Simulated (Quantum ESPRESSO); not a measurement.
**BaCd2P2 (P-3m1): cell and dielectric tensors by ph.x**

Aim: the relaxed cell of BaCd2P2 (P-3m1) and its electronic and static dielectric tensors, which screen a charged defect from its periodic copies.

Program: Quantum ESPRESSO 7.5. Level of theory: Quantum ESPRESSO plane-wave DFT, PBEsol, GBRV 1.5 PBEsol potentials. Results are calculated unless marked as measured.

## Step 1: The structure

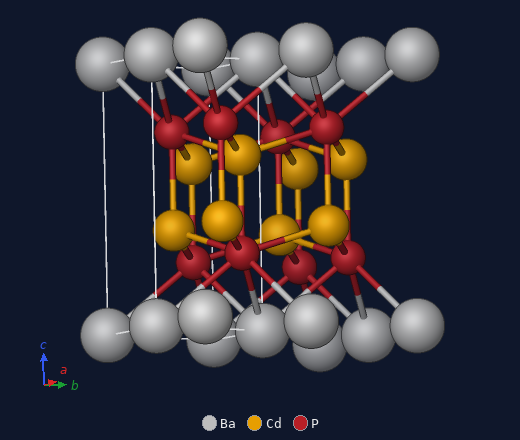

The cell as given, slightly off an axis (barium light grey, cadmium orange, phosphorus red). 2×2×1 cells are drawn. Bonds to atoms that aren't drawn are left out. Some periodic images of atoms are drawn too.

## Step 2: Relaxing cell and atoms

Linear response needs a structure at rest, so cell and atoms are relaxed first, and a last SCF run takes the basis of the final cell.

Input file pw.in:

```
&CONTROL
  calculation = 'vc-relax'
  prefix = 'pwscf'
  outdir = './tmp'
  pseudo_dir = './pseudo'
  tprnfor = .true.
  tstress = .true.
  disk_io = 'low'
  nstep = 70
  forc_conv_thr = 0.00019
  etot_conv_thr = 0.0001
/
&SYSTEM
  ibrav = 0
  A = 4.4372007
  nat = 5
  ntyp = 3
  ecutwfc = 40
  ecutrho = 324
  nbnd = 26
  occupations = 'fixed'
/
&ELECTRONS
  conv_thr = 5d-09
  electron_maxstep = 100
  mixing_beta = 0.5
/
&IONS
  ion_dynamics = 'bfgs'
/
&CELL
  press_conv_thr = 0.3
/
ATOMIC_SPECIES
Ba   137.3270 ba_pbesol_v1.uspp.F.UPF
Cd   112.4140 cd_pbesol_v1.uspp.F.UPF
P     30.9738 p_pbesol_v1.5.uspp.F.UPF
CELL_PARAMETERS alat
   1.0000000000    0.0000000000    0.0000000000
  -0.5000000113    0.8660253975    0.0000000000
   0.0000000000    0.0000000000    1.7161389161
ATOMIC_POSITIONS alat
Ba     0.0000000000    0.0000000000    0.0000000000
Cd     0.5000000012    0.2886751296    0.6344360323
Cd    -0.0000000125    0.5773502679    1.0817028839
P      0.5000000012    0.2886751296    1.2554782353
P     -0.0000000125    0.5773502679    0.4606606809
K_POINTS automatic
7 7 4 0 0 0
```

The run is started by

```sh
OMP_NUM_THREADS=1 mpirun -n 4 pw.x -nk 4 -in pw.in > pw.out
```

The log of the run:

```text
[shortened: banners, details of potentials and solvers, and blank lines are left out]
     Message from routine setup:
     using ibrav=0 with symmetry is DISCOURAGED, use correct ibrav instead
     K-points division:     npool     =       4
     G-vector sticks info
     bravais-lattice index     =            0
     lattice parameter (alat)  =       8.3851  a.u.
     unit-cell volume          =     876.2073 (a.u.)^3
     number of atoms/cell      =            5
     number of atomic types    =            3
     number of electrons       =        44.00
     number of Kohn-Sham states=           26
     kinetic-energy cutoff     =      40.0000  Ry
     charge density cutoff     =     324.0000  Ry
     scf convergence threshold =      5.0E-09
     mixing beta               =       0.5000
     number of iterations used =            8  plain     mixing
     energy convergence thresh.=      1.0E-04
     force convergence thresh. =      1.9E-04
     press convergence thresh. =      3.0E-01
     Exchange-correlation= SLA  PW   PSX  PSC
                           (   1   4  10   8   0   0   0)
     nstep                     =           70
     crystal axes: (cart. coord. in units of alat)
               a(1) = (   1.000000   0.000000   0.000000 )
               a(2) = (  -0.500000   0.866025   0.000000 )
               a(3) = (   0.000000   0.000000   1.716139 )
     PseudoPot. # 1 for Ba read from file:
     ba_pbesol_v1.uspp.F.UPF
     Pseudo is Ultrasoft + core correction, Zval = 10.0
[...]
PseudoPot. # 2 for Cd read from file:
     cd_pbesol_v1.uspp.F.UPF
     Pseudo is Ultrasoft + core correction, Zval = 12.0
[...]
PseudoPot. # 3 for P  read from file:
     p_pbesol_v1.5.uspp.F.UPF
     Pseudo is Ultrasoft + core correction, Zval =  5.0
[...]
atomic species   valence    mass     pseudopotential
     Ba               10.00   137.32700     Ba( 1.00)
     Cd               12.00   112.41400     Cd( 1.00)
     P                 5.00    30.97380     P ( 1.00)
     12 Sym. Ops., with inversion, found
     site n.     atom                  positions (alat units)
         1        Ba     tau(   1) = (   0.0000000   0.0000000   0.0000000  )
         2        Cd     tau(   2) = (   0.5000000   0.2886751   0.6344360  )
[...]
number of k points=    28
                       cart. coord. in units 2pi/alat
        k(    1) = (   0.0000000   0.0000000   0.0000000), wk =   0.0102041
        k(    2) = (   0.0000000   0.0000000   0.1456759), wk =   0.0204082
[...]
Dense  grid:    86243 G-vectors     FFT dimensions: (  50,  50,  90)
     Smooth grid:    29985 G-vectors     FFT dimensions: (  36,  36,  60)
     starting charge      42.9858, renormalised to      44.0000
     Self-consistent Calculation
     iteration #  1     ecut=    40.00 Ry     beta= 0.50
     total energy              =    -330.24035663 Ry
     estimated scf accuracy    <       0.27463378 Ry
     iteration #  2     ecut=    40.00 Ry     beta= 0.50
[...]
total energy              =    -330.32073188 Ry
     estimated scf accuracy    <       0.00000082 Ry
     iteration #  9     ecut=    40.00 Ry     beta= 0.50
[...]
k = 0.0000 0.0000 0.0000 (  3803 PWs)   bands (ev):
   -19.2649  -4.8419  -4.3329  -4.3329  -2.3629  -1.7115  -0.4007  -0.4007
    -0.3863  -0.3863  -0.0670  -0.0670   0.0388   0.2136   0.2136   0.5249
[...]
k = 0.0000 0.0000 0.1457 (  3773 PWs)   bands (ev):
   -19.2649  -4.8605  -4.3330  -4.3330  -2.2421  -1.7477  -0.4032  -0.4032
    -0.3807  -0.3807  -0.0652  -0.0652   0.0412   0.2085   0.2085   0.3383
[...]
[... the bands of further k-points are left out ...]
     highest occupied, lowest unoccupied level (ev):     8.1467    8.7643
!    total energy              =    -330.32073211 Ry
     estimated scf accuracy    <          4.5E-09 Ry
[...]
convergence has been achieved in   9 iterations
     Forces acting on atoms (cartesian axes, Ry/au):
     atom    1 type  1   force =     0.00000000   -0.00000000    0.00000000
     atom    2 type  2   force =     0.00000000    0.00000000   -0.00084464
[...]
Total force =     0.002810     Total SCF correction =     0.000120
          total   stress  (Ry/bohr**3)                   (kbar)     P=      -25.06
  -0.00017034  -0.00000000   0.00000000          -25.06       -0.00        0.00
  -0.00000000  -0.00017034   0.00000000           -0.00      -25.06        0.00
[...]
number of scf cycles    =   1
     number of bfgs steps    =   0
     enthalpy           new  =    -330.3207321101 Ry
     new trust radius        =       0.0252107998 bohr
[...]
new unit-cell volume =    865.06147 a.u.^3 (   128.18888 Ang^3 )
[...]
CELL_PARAMETERS (alat=  8.38509408)
   0.995741534  -0.000000000   0.000000000
  -0.497870778   0.862337458   0.000000000
[...]
ATOMIC_POSITIONS (alat)
Ba               0.0000000000       -0.0000000000       -0.0000000000
Cd               0.4978707682        0.2874458163        0.6316343141
[...]
Self-consistent Calculation
     iteration #  1     ecut=    40.00 Ry     beta= 0.50
     total energy              =    -330.32229185 Ry
     estimated scf accuracy    <       0.00019403 Ry
[... 87 further cycles ...]
     iteration #  4     ecut=    40.00 Ry     beta= 0.50
[...]
total energy              =    -330.32399424 Ry
     estimated scf accuracy    <          5.3E-11 Ry
     iteration # 13     ecut=    40.00 Ry     beta= 0.50
     End of self-consistent calculation
          k = 0.0000 0.0000 0.0000 (  3563 PWs)   bands (ev):
   -18.5408  -4.2707  -3.6123  -3.6123  -2.0019  -1.2359   0.0460   0.0460
     0.0669   0.0669   0.4089   0.4089   0.5348   0.7219   0.7219   1.0807
[...]
k =-0.0000-0.0000 0.1483 (  3574 PWs)   bands (ev):
   -18.5407  -4.2984  -3.6125  -3.6125  -1.8636  -1.2642   0.0424   0.0424
     0.0745   0.0745   0.4113   0.4113   0.5372   0.7148   0.7148   0.8511
[...]
[... the bands of further k-points are left out ...]
     highest occupied, lowest unoccupied level (ev):     8.7212    9.4484
!    total energy              =    -330.32399424 Ry
     estimated scf accuracy    <          1.5E-11 Ry
     The total energy is the sum of the following terms:
     one-electron contribution =     -73.35923264 Ry
     hartree contribution      =      68.79676072 Ry
     xc contribution           =    -117.54066008 Ry
     ewald contribution        =    -208.22086224 Ry
     convergence has been achieved in  13 iterations
     Forces acting on atoms (cartesian axes, Ry/au):
     atom    1 type  1   force =     0.00000000    0.00000000    0.00000000
     atom    2 type  2   force =     0.00000000    0.00000000   -0.00007617
[...]
Total force =     0.000115     Total SCF correction =     0.000016
     SCF correction compared to forces is large: reduce conv_thr to get better values
          total   stress  (Ry/bohr**3)                   (kbar)     P=       -0.97
  -0.00000644  -0.00000000   0.00000000           -0.95       -0.00        0.00
  -0.00000000  -0.00000644   0.00000000           -0.00       -0.95        0.00
[...]
JOB DONE.
```

Elapsed: 3.9 min, on 4 MPI ranks of AMD EPYC 7R13 (Zen 3), shared host; peak memory 0.94 GiB.

The volume goes from 129.84 to 123.90 Å³, a change of -4.6 %.

## Step 3: Response to a field and to displacements

After an SCF run on the relaxed cell, ph.x solves the response to a uniform field (electronic tensor, Born charges) and to each displacement at the zone centre; dynmat.x imposes the sum rule and adds the polar modes' share, which gives the static tensor.

Input file pw.in:

```
&CONTROL
  calculation = 'scf'
  prefix = 'pwscf'
  outdir = './tmp'
  pseudo_dir = './pseudo'
  tprnfor = .true.
  disk_io = 'low'
/
&SYSTEM
  ibrav = 0
  A = 4.3737204
  nat = 5
  ntyp = 3
  ecutwfc = 40
  ecutrho = 324
  nbnd = 26
  occupations = 'fixed'
/
&ELECTRONS
  conv_thr = 5d-09
  electron_maxstep = 100
  mixing_beta = 0.5
/
ATOMIC_SPECIES
Ba   137.3270 ba_pbesol_v1.uspp.F.UPF
Cd   112.4140 cd_pbesol_v1.uspp.F.UPF
P     30.9738 p_pbesol_v1.5.uspp.F.UPF
CELL_PARAMETERS alat
   0.9999999991   -0.0000000002    0.0000000000
  -0.5000000110    0.8660253967    0.0000000000
   0.0000000000    0.0000000000    1.7099395548
ATOMIC_POSITIONS alat
Ba     0.0000000000    0.0000000000    0.0000000000
Cd     0.5000000007    0.2886751292    0.6303330623
Cd    -0.0000000126    0.5773502673    1.0796064926
P      0.5000000007    0.2886751292    1.2564133764
P     -0.0000000126    0.5773502673    0.4535261785
K_POINTS automatic
6 6 4 0 0 0
```

Input file ph.in:

```
dielectric tensors
&INPUTPH
  prefix = 'pwscf'
  outdir = './tmp'
  tr2_ph = 1d-15
  epsil = .true.
  trans = .true.
  fildyn = 'dyn'
  alpha_mix(1) = 0.5
/
0.0 0.0 0.0
```

Input file dynmat.in:

```
&INPUT
  fildyn = 'dyn'
  asr = 'crystal'
  lperm = .true.
/
```

The run is started by

```sh
OMP_NUM_THREADS=1 mpirun -n 4 pw.x -nk 4 -in pw.in > pw.out
OMP_NUM_THREADS=1 mpirun -n 4 ph.x -nk 4 -in ph.in > ph.out
OMP_NUM_THREADS=1 dynmat.x -in dynmat.in > dynmat.out
```

The log of the run:

```text
[shortened: banners, details of potentials and solvers, and blank lines are left out]
[banner, memory and clock lines left out]
     ./tmp/pwscf.save/
     IMPORTANT: XC functional enforced from input :
     Exchange-correlation= PBESOL
                           (   1   4  10   8   0   0   0)
     Any further DFT definition will be discarded
     Please, verify this is what you really want
     G-vector sticks info
     Number and degeneracy of irreps per q-point
       N         xq(1)         xq(2)         xq(3)   N irreps
       1   0.000000000   0.000000000   0.000000000      10
        1   1   2   2   1   1   1   2   2   2
     Calculation of q =    0.0000000   0.0000000   0.0000000
     dielectric tensors
     bravais-lattice index     =            0
     lattice parameter (alat)  =       8.2651  a.u.
     unit-cell volume          =     836.1054 (a.u.)^3
     number of atoms/cell      =            5
     number of atomic types    =            3
     kinetic-energy cut-off    =      40.0000  Ry
     charge density cut-off    =     324.0000  Ry
     convergence threshold     =      1.0E-15
     beta                      =       0.5000
     number of iterations used =            4
     Exchange-correlation= PBESOL
                           (   1   4  10   8   0   0   0)
     crystal axes: (cart. coord. in units of alat)
               a(1) = (  1.0000 -0.0000  0.0000 )
               a(2) = ( -0.5000  0.8660  0.0000 )
               a(3) = (  0.0000  0.0000  1.7099 )
     Atoms inside the unit cell:
     site n.  atom      mass           positions (alat units)
        1  Ba    137.3270   tau(    1) = (    0.00000    0.00000    0.00000  )
        2  Cd    112.4140   tau(    2) = (    0.50000    0.28868    0.63033  )
        3  Cd    112.4140   tau(    3) = (   -0.00000    0.57735    1.07961  )
        4  P      30.9738   tau(    4) = (    0.50000    0.28868    1.25641  )
        5  P      30.9738   tau(    5) = (   -0.00000    0.57735    0.45353  )
     Computing dynamical matrix for
                    q = (   0.0000000   0.0000000   0.0000000 )
     13 Sym.Ops. (with q -> -q+G )
     G cutoff =  560.6412  (  82455 G-vectors)     FFT grid: ( 48, 48, 81)
     G cutoff =  276.8599  (  28557 G-vectors)  smooth grid: ( 36, 36, 60)
     number of k points=    24
                       cart. coord. in units 2pi/alat
        k(    1) = (   0.0000000   0.0000000   0.0000000), wk =   0.0138889
[... left out ...]
     PseudoPot. # 1 for Ba read from file:
     ba_pbesol_v1.uspp.F.UPF
     Pseudo is Ultrasoft + core correction, Zval = 10.0
[...]
PseudoPot. # 2 for Cd read from file:
     cd_pbesol_v1.uspp.F.UPF
     Pseudo is Ultrasoft + core correction, Zval = 12.0
[...]
PseudoPot. # 3 for P  read from file:
     p_pbesol_v1.5.uspp.F.UPF
     Pseudo is Ultrasoft + core correction, Zval =  5.0
[...]
Mode symmetry, D_3d (-3m)  point group:
     Electric field:
     Dielectric constant
     Born effective charges as d Force / d E
     Atomic displacements:
     There are   10 irreducible representations
     Representation     1      1 modes -  To be done
[... left out ...]
      Ez  (       -0.00000       -0.00000       -3.60975 )
           atom    5  P     Mean Z*:       -3.66798
      Ex  (       -3.69710       -0.00000       -0.00000 )
      Ey  (       -0.00000       -3.69710       -0.00000 )
      Ez  (        0.00000        0.00000       -3.60975 )
          Effective charges Sum: Mean:       -0.37526
             -0.54931       -0.00000        0.00000
[... left out ...]
          Effective charges (d Force / dE) in cartesian axis with asr applied:
           atom    1  Ba    Mean Z*:        3.00005
      E*x (        2.52810        0.00000        0.00000 )
      E*y (        0.00000        2.52810        0.00000 )
      E*z (       -0.00000        0.00000        3.94394 )
           atom    2  Cd    Mean Z*:        2.09291
      E*x (        2.32319       -0.00000        0.00000 )
      E*y (       -0.00000        2.32319       -0.00000 )
      E*z (        0.00000        0.00000        1.63235 )
           atom    3  Cd    Mean Z*:        2.09291
      E*x (        2.32319       -0.00000       -0.00000 )
      E*y (       -0.00000        2.32319       -0.00000 )
      E*z (        0.00000       -0.00000        1.63235 )
           atom    4  P     Mean Z*:       -3.59293
      E*x (       -3.58724        0.00000        0.00000 )
      E*y (        0.00000       -3.58724        0.00000 )
      E*z (       -0.00000       -0.00000       -3.60432 )
           atom    5  P     Mean Z*:       -3.59293
      E*x (       -3.58724        0.00000        0.00000 )
      E*y (        0.00000       -3.58724       -0.00000 )
      E*z (        0.00000        0.00000       -3.60432 )
     Representation #   1 mode #   1
     Self-consistent Calculation
[... left out ...]
     Self-consistent Calculation
[... left out ...]
     Self-consistent Calculation
[... left out ...]
          Dielectric constant in cartesian axis
          (      17.763383595       0.000000225      -0.000000000 )
          (       0.000000225      17.763383843      -0.000000000 )
          (       0.000000000      -0.000000000      12.810891047 )
[... left out ...]
     freq (    1) =       0.318625 [THz] =      10.628201 [cm-1]
     freq (    2) =       0.332432 [THz] =      11.088739 [cm-1]
     freq (    3) =       0.332432 [THz] =      11.088739 [cm-1]
     freq (    4) =       2.064801 [THz] =      68.874349 [cm-1]
     freq (    5) =       2.064801 [THz] =      68.874350 [cm-1]
     freq (    6) =       2.525873 [THz] =      84.254048 [cm-1]
     freq (    7) =       2.525873 [THz] =      84.254050 [cm-1]
     freq (    8) =       3.130112 [THz] =     104.409305 [cm-1]
     freq (    9) =       3.729248 [THz] =     124.394328 [cm-1]
     freq (   10) =       5.361943 [THz] =     178.855156 [cm-1]
     freq (   11) =       6.720501 [THz] =     224.171799 [cm-1]
     freq (   12) =       6.720502 [THz] =     224.171802 [cm-1]
     freq (   13) =       7.155425 [THz] =     238.679300 [cm-1]
     freq (   14) =       7.155426 [THz] =     238.679304 [cm-1]
     freq (   15) =       7.706883 [THz] =     257.073951 [cm-1]
[... left out ...]
     freq (   1-   1) =         10.6  [cm-1]   --> A_2u L_2'       I
     freq (   2-   3) =         11.1  [cm-1]   --> E_u  L_3'       I
     freq (   4-   5) =         68.9  [cm-1]   --> E_g  L_3        R
     freq (   6-   7) =         84.3  [cm-1]   --> E_u  L_3'       I
     freq (   8-   8) =        104.4  [cm-1]   --> A_1g L_1        R
     freq (   9-   9) =        124.4  [cm-1]   --> A_2u L_2'       I
     freq (  10-  10) =        178.9  [cm-1]   --> A_2u L_2'       I
     freq (  11-  12) =        224.2  [cm-1]   --> E_u  L_3'       I
     freq (  13-  14) =        238.7  [cm-1]   --> E_g  L_3        R
     freq (  15-  15) =        257.1  [cm-1]   --> A_1g L_1        R
```

Elapsed: 12 min, on 4 MPI ranks; peak memory 0.75 GiB; 47 min of CPU time.

dynmat.x ends with

```
# mode   [cm-1]    [THz]      IR
    1     -0.00   -0.0000    0.0000
    2     -0.00   -0.0000    0.0000
    3      0.00    0.0000    0.0000
    4     68.87    2.0648    0.0000
    5     68.87    2.0648    0.0000
    6     84.04    2.5193    0.1609
    7     84.04    2.5193    0.1609
    8    104.41    3.1301    0.0000
    9    124.20    3.7233    4.3903
   10    179.34    5.3764   18.6697
   11    224.58    6.7327   22.2983
   12    224.58    6.7327   22.2983
   13    238.68    7.1554    0.0000
   14    238.68    7.1554    0.0000
   15    257.07    7.7069    0.0000

Electronic dielectric permittivity tensor (relative, adimensional)
        17.763384    0.000000    0.000000
         0.000000   17.763384   -0.000000
        -0.000000   -0.000000   12.810891

 ... with zone-center polar mode contributions
        25.766433    0.000000   -0.000000
         0.000000   25.766433    0.000000
        -0.000000    0.000000   27.703199
```

Electronic dielectric tensor:

```
17.76  0.00  0.00
 0.00 17.76  0.00
 0.00  0.00 12.81
```

Static dielectric tensor:

```
25.77  0.00  0.00
 0.00 25.77  0.00
 0.00  0.00 27.70
```

Optical modes at the zone centre without the long-range field (cm⁻¹): 69, 69, 84, 84, 104, 124, 179, 225, 225, 239, 239, 257.

## Step 4: Summary of results

```json
{
  "electronic dielectric constant, mean": "16.11",
  "static dielectric constant, mean": "26.41",
  "lowest optical mode": "69 cm⁻¹",
  "highest optical mode without the long-range field": "257 cm⁻¹"
}
```

In words: The electrons alone screen by 16.11 on average and the ions raise this to 26.41, so the ions give 39 % of the static constant. The static tensor is anisotropic, from 25.77 to 27.70. All optical modes are real, so the cell is stable against zone-centre distortions; other wavevectors weren't tested. A semilocal functional tends to give too large an electronic constant, the mesh wasn't converged for it, and all is harmonic and at 0 K.

[Logs are printed without paths, hosts, clocks, repeated set-up lines and the standing remarks that a program may print on its own settings, such as how far it seeks lower states.]

[Hosts, paths, dates, database ids (printed as entryN), source tags and the programs' standing remarks are cut or masked in the printed files.]
